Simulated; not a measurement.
C₃H₁₁HfNO₃: molecular dynamics (part 1 of 2)

C₃H₁₁HfNO₃, computed with RKS revPBE/def2-SVP.

The geometry comes from this level: PBE0-D4/def2-TZVP. Figures and captions count atoms from 1; the log counts them from 0 in places.

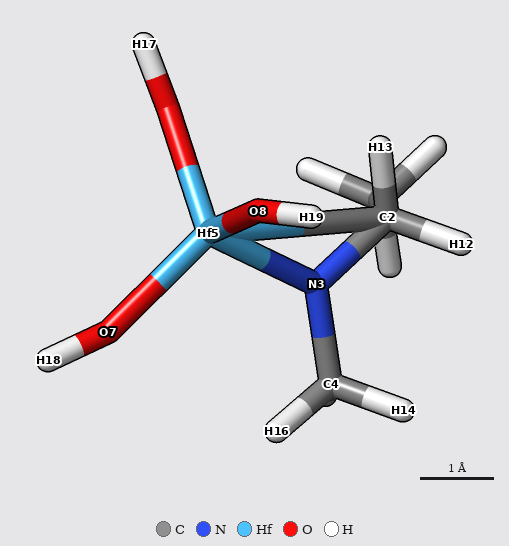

Fig. 1: The structure as given in the input (stick view, seen at a tilt; atoms are numbered from 1 in the order of the input). Sticks mark near contacts. Bond lengths as drawn: C–C 1.52 Å, C–H 1.09 to 1.10 Å, C–Hf 3.02 Å, C–N 1.44 to 1.45 Å, Hf–N 2.04 Å, Hf–O 1.94 to 1.95 Å and H–O 0.95 Å.

**Input file**
```yaml
crystal:
  periodic: [false, false, false]
  atoms:
    - {symbol: C, position_ang: [2.278262, 0.139947, -0.800449]}
    - {symbol: C, position_ang: [1.353521, -0.358560, 0.300698]}
    - {symbol: N, position_ang: [-0.032609, -0.499503, -0.098712]}
    - {symbol: C, position_ang: [-0.278374, -1.597553, -1.001277]}
    - {symbol: Hf, position_ang: [-1.416623, 0.790782, 0.651516]}
    - {symbol: O, position_ang: [-0.579510, 2.545271, 0.686343]}
    - {symbol: O, position_ang: [-2.974424, 0.646370, -0.492664]}
    - {symbol: O, position_ang: [-1.882422, 0.289620, 2.474508]}
    - {symbol: H, position_ang: [1.946398, 1.116847, -1.159520]}
    - {symbol: H, position_ang: [3.301756, 0.238195, -0.429109]}
    - {symbol: H, position_ang: [2.299705, -0.547000, -1.649090]}
    - {symbol: H, position_ang: [1.727347, -1.319718, 0.688930]}
    - {symbol: H, position_ang: [1.410420, 0.344759, 1.142284]}
    - {symbol: H, position_ang: [0.042378, -2.556188, -0.565810]}
    - {symbol: H, position_ang: [0.243068, -1.483941, -1.961151]}
    - {symbol: H, position_ang: [-1.345222, -1.674265, -1.224717]}
    - {symbol: H, position_ang: [-0.450871, 3.414401, 1.050860]}
    - {symbol: H, position_ang: [-3.852501, 0.849055, -0.796690]}
    - {symbol: H, position_ang: [-1.790279, -0.338519, 3.184069]}
basis:
  gaussian: {orbitals: def2-SVP}
hamiltonian: {xc: {name: revPBE}}
md: {timestep: 0.5 fs, n_steps: 20, ensemble: nve, temperature: 500, initial_velocities: maxwell_boltzmann, seed: 113}
```

Run on 4 CPU threads, shared host.

Run as:
```bash
dft run in.yaml --threads 4 --pin off --events-out ev --progress --plain --max-ram 41984MiB --backend cuda --devices 0, --max-vram 37GiB
```

**Log**
```
Functional definition: revPBE
  name "revPBE"
  cite "Zhang & Yang, Phys. Rev. Lett. 80, 890 (1998) doi:10.1103/PhysRevLett.80.890"
  cite "Perdew, Burke & Ernzerhof, Phys. Rev. Lett. 77, 3865 (1996) doi:10.1103/PhysRevLett.77.3865"
  parameter kappa = 1.245
  parameter beta = 0.06672455060314922
  exchange = pbe_x(kappa = kappa, mu = beta*pi^2/3)
  correlation = pbe_c(beta = beta)
2027 factors; their error is unknown
mean field evaluation 1: about -12194.3661 eV, gradient 1.2e2 eV
mean field evaluation 2: about -12022.4770 eV, gradient 2.9e2 eV
mean field evaluation 4: about -12222.9647 eV, gradient 2.1e1 eV
mean field evaluation 8: about -12223.9889 eV, gradient 2.5e-1 eV
mean field evaluation 16: about -12223.8674 eV, gradient 7.9e-3 eV
mean field -12223.86738055 eV, -449.2188406004 hartree, gradient 5.7e-5 eV, S^2 0.000000; 0 other end points of the search recorded, 0 dependent functions left out
the calculation of the forces begins
reference -12223.86748526 eV, -449.2188444482 hartree; 36, 36 occupied and 149, 149 virtual orbitals, 2027 factors
md step     0: t =     0.00 fs  T =   500.0 K  F+E_penalty+E_count = -12223.86738055 eV  E_kin = 1.098710 eV  conserved = -12222.76867056 eV  (34 SCF iters)
these checks for a lower state are left out or cut short: starts, cluster_reference, orbital_swaps, neighbouring_geometries, increment
2027 factors; their error is unknown
mean field -12223.85281910 eV, -449.2183054769 hartree, gradient 9.4e-6 eV, S^2 0.000000; 0 other end points of the search recorded, 0 dependent functions left out
[... from here on the field's lines of each further geometry are left out, up to the last ...]
md step     1: t =     0.50 fs  T =   493.5 K  F+E_penalty+E_count = -12223.85281910 eV  E_kin = 1.084442 eV  conserved = -12222.76837744 eV  (33 SCF iters)
md step     2: t =     1.00 fs  T =   482.5 K  F+E_penalty+E_count = -12223.82840543 eV  E_kin = 1.060288 eV  conserved = -12222.76811779 eV  (33 SCF iters)
md step     3: t =     1.50 fs  T =   468.9 K  F+E_penalty+E_count = -12223.79835611 eV  E_kin = 1.030384 eV  conserved = -12222.76797261 eV  (33 SCF iters)
md step     4: t =     2.00 fs  T =   453.8 K  F+E_penalty+E_count = -12223.76506861 eV  E_kin = 0.997099 eV  conserved = -12222.76796913 eV  (33 SCF iters)
md step     5: t =     2.50 fs  T =   437.2 K  F+E_penalty+E_count = -12223.72874594 eV  E_kin = 0.960687 eV  conserved = -12222.76805883 eV  (33 SCF iters)
md step     6: t =     3.00 fs  T =   418.7 K  F+E_penalty+E_count = -12223.68818356 eV  E_kin = 0.920053 eV  conserved = -12222.76813029 eV  (33 SCF iters)
md step     7: t =     3.50 fs  T =   397.9 K  F+E_penalty+E_count = -12223.64243870 eV  E_kin = 0.874364 eV  conserved = -12222.76807482 eV  (33 SCF iters)
md step     8: t =     4.00 fs  T =   375.2 K  F+E_penalty+E_count = -12223.59243145 eV  E_kin = 0.824575 eV  conserved = -12222.76785620 eV  (33 SCF iters)
md step     9: t =     4.50 fs  T =   352.2 K  F+E_penalty+E_count = -12223.54147109 eV  E_kin = 0.773939 eV  conserved = -12222.76753245 eV  (33 SCF iters)
md step    10: t =     5.00 fs  T =   330.9 K  F+E_penalty+E_count = -12223.49439599 eV  E_kin = 0.727180 eV  conserved = -12222.76721629 eV  (33 SCF iters)
md step    11: t =     5.50 fs  T =   313.5 K  F+E_penalty+E_count = -12223.45589996 eV  E_kin = 0.688890 eV  conserved = -12222.76700982 eV  (33 SCF iters)
md step    12: t =     6.00 fs  T =   301.3 K  F+E_penalty+E_count = -12223.42901726 eV  E_kin = 0.662063 eV  conserved = -12222.76695396 eV  (33 SCF iters)
md step    13: t =     6.50 fs  T =   294.7 K  F+E_penalty+E_count = -12223.41452280 eV  E_kin = 0.647506 eV  conserved = -12222.76701662 eV  (33 SCF iters)
md step    14: t =     7.00 fs  T =   293.2 K  F+E_penalty+E_count = -12223.41143040 eV  E_kin = 0.644311 eV  conserved = -12222.76711961 eV  (33 SCF iters)
md step    15: t =     7.50 fs  T =   296.2 K  F+E_penalty+E_count = -12223.41817415 eV  E_kin = 0.650984 eV  conserved = -12222.76718981 eV  (34 SCF iters)
md step    16: t =     8.00 fs  T =   303.3 K  F+E_penalty+E_count = -12223.43368355 eV  E_kin = 0.666473 eV  conserved = -12222.76721084 eV  (33 SCF iters)
md step    17: t =     8.50 fs  T =   314.2 K  F+E_penalty+E_count = -12223.45759106 eV  E_kin = 0.690350 eV  conserved = -12222.76724082 eV  (33 SCF iters)
md step    18: t =     9.00 fs  T =   328.5 K  F+E_penalty+E_count = -12223.48933110 eV  E_kin = 0.721955 eV  conserved = -12222.76737632 eV  (32 SCF iters)
md step    19: t =     9.50 fs  T =   345.4 K  F+E_penalty+E_count = -12223.52669639 eV  E_kin = 0.759019 eV  conserved = -12222.76767732 eV  (33 SCF iters)
the calculation of the forces begins
reference -12223.56509224 eV, -449.2077317100 hartree; 36, 36 occupied and 149, 149 virtual orbitals, 2027 factors
2027 factors; their error is unknown
mean field evaluation 192: about -12223.5650 eV, gradient 8.9e-5 eV
mean field -12223.56498723 eV, -449.2077278508 hartree, gradient 1.1e-5 eV, S^2 0.000000; 1 other end points of the search recorded, 0 dependent functions left out
the calculation of the forces begins
reference -12223.56509224 eV, -449.2077317100 hartree; 36, 36 occupied and 149, 149 virtual orbitals, 2027 factors
md step    20: t =    10.00 fs  T =   362.6 K  F+E_penalty+E_count = -12223.56498723 eV  E_kin = 0.796885 eV  conserved = -12222.76810228 eV  (57 SCF iters)
```

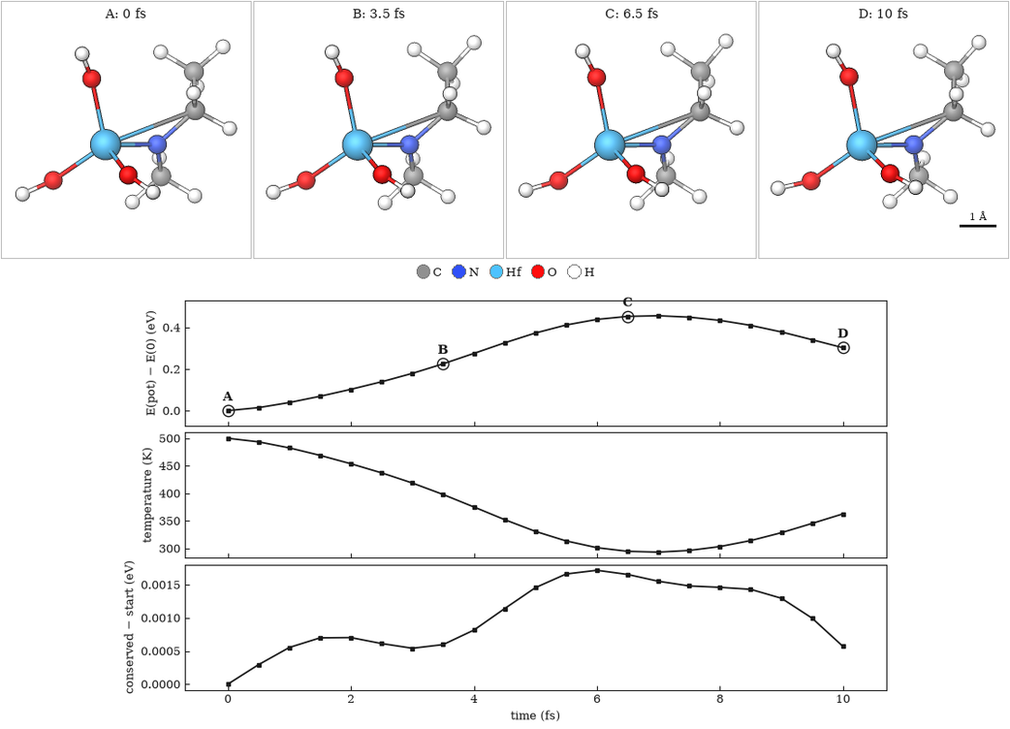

Fig. 2: Frames of the molecular dynamics (ball-and-stick, seen at a tilt) above the curves, on which the letters mark them. The trajectory kept here has 21 frames over 10 fs. The temperature starts at 500 K, ranges from 293 to 500 K and averages 317 K over the second half. The potential energy ends 0.302 eV above its first value. The conserved quantity stays within 0.0017 eV. After an unweighted best fit of the last frame on the first, the root-mean-square displacement is 0.14 Å, and H11 has moved furthest (0.25 Å).

```
Total energy: -12223.56509224 eV, -449.2077317100 hartree
Atom 0 at     2.375136     0.093354    -0.828983 Å, force    -0.761466     0.573837     1.332486 eV/Å
Atom 1 at     1.349858    -0.398257     0.324358 Å, force     1.201417     0.419115    -0.955474 eV/Å
Atom 2 at    -0.053194    -0.489102    -0.095870 Å, force     0.693903     0.244693    -0.316709 eV/Å
Atom 3 at    -0.262683    -1.603964    -1.006341 Å, force     0.206038     0.098396    -0.393659 eV/Å
Atom 4 at    -1.443839     0.798124     0.651991 Å, force     1.573369     1.376814     0.190176 eV/Å
Atom 5 at    -0.544634     2.602208     0.722131 Å, force    -0.575054    -1.569945    -0.236736 eV/Å
Atom 6 at    -2.956874     0.611733    -0.535100 Å, force    -0.716480     0.017831    -0.299418 eV/Å
Atom 7 at    -1.749961     0.239337     2.485480 Å, force    -0.450727     0.275167    -0.089925 eV/Å
Atom 8 at     2.048373     1.054805    -1.235305 Å, force    -0.522852     0.379615    -0.359122 eV/Å
Atom 9 at     3.339307     0.372643    -0.394028 Å, force     0.568651    -0.224676     0.497877 eV/Å
Atom 10 at     2.602285    -0.569318    -1.668535 Å, force    -0.290342    -0.609792    -0.180418 eV/Å
Atom 11 at     1.750185    -1.384441     0.634939 Å, force    -0.185949    -0.426615     0.199143 eV/Å
Atom 12 at     1.494756     0.244937     1.243961 Å, force    -0.282411    -0.052183    -0.659437 eV/Å
Atom 13 at    -0.042930    -2.494285    -0.425963 Å, force     0.257766    -1.204360     0.112088 eV/Å
Atom 14 at     0.383895    -1.615237    -1.934075 Å, force    -0.123528     0.200910     0.460656 eV/Å
Atom 15 at    -1.293422    -1.716562    -1.370197 Å, force    -0.433442     0.294500     0.058459 eV/Å
Atom 16 at    -0.489187     3.539778     0.879064 Å, force     0.021839     0.690907     0.151056 eV/Å
Atom 17 at    -3.792954     1.031770    -0.764962 Å, force    -0.281504    -0.019301    -0.175892 eV/Å
Atom 18 at    -1.595161    -0.316326     3.241369 Å, force     0.100771    -0.464914     0.664848 eV/Å
Dipole moment:    -0.164238     0.071317     0.096786 e Å
```

**Trajectory as extended XYZ (Å, eV, eV/Å), 11 of the 21 frames kept, from step=0 to step=20**
```
19
Properties=species:S:1:pos:R:3:forces:R:3 step=0 time_fs=0.0 energy=-12223.86738 temperature=500.0
C     2.2783    0.1399   -0.8004    0.0438  -0.0249   0.1070
C     1.3535   -0.3586    0.3007   -0.0027   0.0906  -0.1100
N    -0.0326   -0.4995   -0.0987   -0.0862  -0.0438   0.0374
C    -0.2784   -1.5976   -1.0013   -0.0661   0.0677   0.0823
Hf   -1.4166    0.7908    0.6515   -0.0800   0.1338  -0.0793
O    -0.5795    2.5453    0.6863    0.1153  -0.1608  -0.2474
O    -2.9744    0.6464   -0.4927    0.2100  -0.1863  -0.0796
O    -1.8824    0.2896    2.4745   -0.1763   0.2818  -0.0312
H     1.9464    1.1168   -1.1595   -0.1346   0.5127  -0.2154
H     3.3018    0.2382   -0.4291    0.5542   0.0611   0.1543
H     2.2997   -0.5470   -1.6491    0.0529  -0.3272  -0.4607
H     1.7273   -1.3197    0.6889    0.2285  -0.4826   0.2412
H     1.4104    0.3448    1.1423    0.0556   0.3172   0.4481
H     0.0424   -2.5562   -0.5658    0.1490  -0.5468   0.1734
H     0.2431   -1.4839   -1.9612    0.2483  -0.0013  -0.5384
H    -1.3452   -1.6743   -1.2247   -0.5484  -0.0792  -0.1365
H    -0.4509    3.4144    1.0509    0.1246   0.7375   0.2889
H    -3.8525    0.8491   -0.7967   -0.7338   0.1536  -0.2736
H    -1.7903   -0.3385    3.1841    0.0460  -0.5032   0.6397
19
Properties=species:S:1:pos:R:3:forces:R:3 step=2 time_fs=1.0 energy=-12223.82841 temperature=482.5
C     2.2863    0.1310   -0.8039    0.1097   0.4968   0.1879
C     1.3479   -0.3601    0.3059    0.4507  -0.6272  -1.0127
N    -0.0348   -0.4998   -0.0984   -0.1125   0.1591   0.0597
C    -0.2757   -1.5936   -1.0032   -0.1682  -0.5488   0.7839
Hf   -1.4195    0.7913    0.6516    0.1704   0.3261  -0.0815
O    -0.5758    2.5510    0.6900    0.0175  -0.4344  -0.2843
O    -2.9701    0.6427   -0.4956   -0.2237  -0.1113  -0.2421
O    -1.8686    0.2852    2.4738   -0.2285   0.3334  -0.0635
H     1.9710    1.1260   -1.1579   -0.2016   0.1777  -0.2136
H     3.3122    0.2739   -0.4356    0.3749  -0.1246   0.2214
H     2.3427   -0.5492   -1.6595   -0.0491  -0.2885  -0.3511
H     1.7471   -1.3205    0.6832    0.0436  -0.4725   0.1786
H     1.4306    0.3094    1.1406   -0.0024   0.9568   1.0525
H     0.0342   -2.5506   -0.5214    0.0555  -0.2325  -0.1856
H     0.2370   -1.4989   -1.9522    0.6524   0.0455  -0.9162
H    -1.3332   -1.6898   -1.2535   -0.6672   0.0124  -0.0167
H    -0.4549    3.4282    1.0325    0.1293   0.8290   0.3143
H    -3.8511    0.8717   -0.7929   -0.4116   0.0777  -0.1654
H    -1.7695   -0.3352    3.1863    0.0609  -0.5748   0.7343
```

Time and hardware: the run behind this (19 atoms in its input) took 38 s of wall time on one NVIDIA H100 GPU, with 4 threads of AMD EPYC 7R13. The machine and GPU were shared, so the time is rough. The program was a development build.
